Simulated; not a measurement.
# Li₂PbSiS₄: density of states by element and shell

Li₂PbSiS₄ in the tetragonal space group I4̄2m; a = 6.462 Å and c = 7.733 Å. Computed with LDA (a plane-wave cutoff of 420 eV and 6 × 6 × 6 k-points); the density of states was taken on 10 × 10 × 10 k-points. Zero is the top of the valence band. Much of the empty weight without a curve is what the projection leaves unassigned; the run counts them as Li 2p, though other empty shells have a part in them.

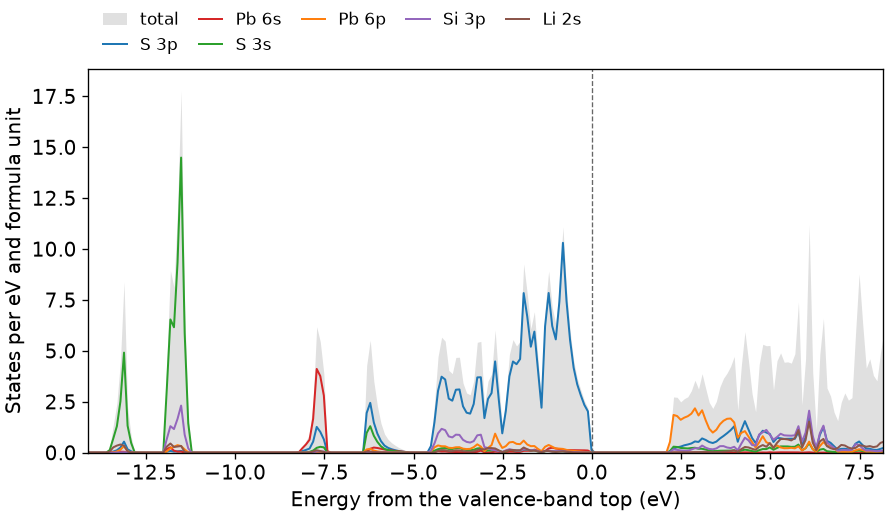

## Read from the plot

1. Which shell gives the states between −13.5 and −12.9 eV, and how many electrons per formula unit do they hold?
2. How wide is the gap?
3. What are the highest filled states made of?

## Answers

1. A mix of S 3s (57 %) and Si 3s (25 %); 2 electrons.
2. About 2.2 eV.
3. Nearly all S 3p (92 %), counted over the uppermost 1 eV.

LDA as a rule gives too small a gap. Spin–orbit coupling is left out. It splits the 6p states of Pb by over 1 eV, which narrows such gaps, often by several tenths of an eV.

The run (SCF, bands and DOS, LDA, Li2SiPbS4, 8 atoms, k-mesh 6×6×6, cutoff 420 eV, dense mesh 10×10×10) took 2 min on 2 threads of AMD EPYC 7R43 (Zen 3), shared host.
